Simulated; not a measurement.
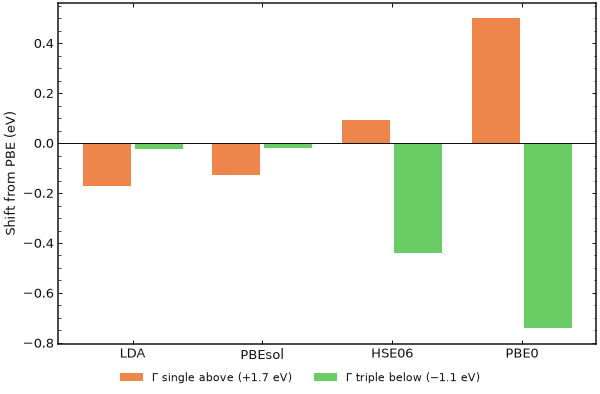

Levels near the Fermi level of cubic perovskite-type SrNbO₃, space group Pm-3m, 5 atoms in the cell (cubic a = 4.070 Å), a metal, by five methods on one cell, as shifts from PBE. Each level is counted from the Fermi level of its run and named by k point, degeneracy (spin aside) and side; the legend gives its PBE energy.

Which method departs most from PBE, and how?

Answer. PBE0: it moves Γ single above by +0.50 eV and Γ triple below by −0.74 eV. Exact exchange pushes filled levels down from the Fermi level and so widens the occupied bands.

| method | Γ single above (eV) | Γ triple below (eV) |
| --- | --- | --- |
| LDA | 1.53 | −1.09 |
| PBE | 1.71 | −1.06 |
| PBEsol | 1.58 | −1.08 |
| HSE06 | 1.80 | −1.51 |
| PBE0 | 2.21 | −1.81 |

Settings. LDA: built-in PAW, 7×7×7 k mesh, 420 eV cutoff, Fermi-Dirac smearing of 0.05 eV. PBE: built-in PAW, 7×7×7 k mesh, 420 eV cutoff, Fermi-Dirac smearing of 0.05 eV. PBEsol: built-in PAW, 7×7×7 k mesh, 420 eV cutoff, Fermi-Dirac smearing of 0.05 eV. HSE06: built-in PAW, 4×4×4 k mesh, 420 eV cutoff, Fermi-Dirac smearing of 0.05 eV. PBE0: built-in PAW, 4×4×4 k mesh, 420 eV cutoff, Fermi-Dirac smearing of 0.05 eV. No run carries moments or holds spin-orbit coupling.

An odd number of electrons without spin polarisation forces a metal. The cell comes from a database of computed structures, and whether it is the stable form of this composition wasn't checked. LDA, PBEsol, HSE06 and PBE0: the PAW data sets were made with another functional. HSE06 and PBE0: the k mesh is coarse, so the values aren't converged, least of all with exact exchange. PBE0: unscreened exact exchange wrongly thins out the states at the Fermi level of a metal. The meshes or smearings differ, which moves the Fermi levels.

Wall-clock times with 5 atoms in the input: PBEsol single point, 1.8 s on one thread; PBE single point, 3 s on 2 threads; LDA band structure, 9.9 s on one thread; PBE0 single point, 10 s on one NVIDIA H100 GPU, with 2 threads; HSE06 band structure, 23 s on one NVIDIA H100 GPU, with 2 threads. They ran on 1 to 2 threads of various AMD EPYC and Intel Xeon processors, plus one NVIDIA H100 GPU for 2 of the runs. This isn't a like-for-like benchmark. The hosts were shared with other jobs. The program was a development build.
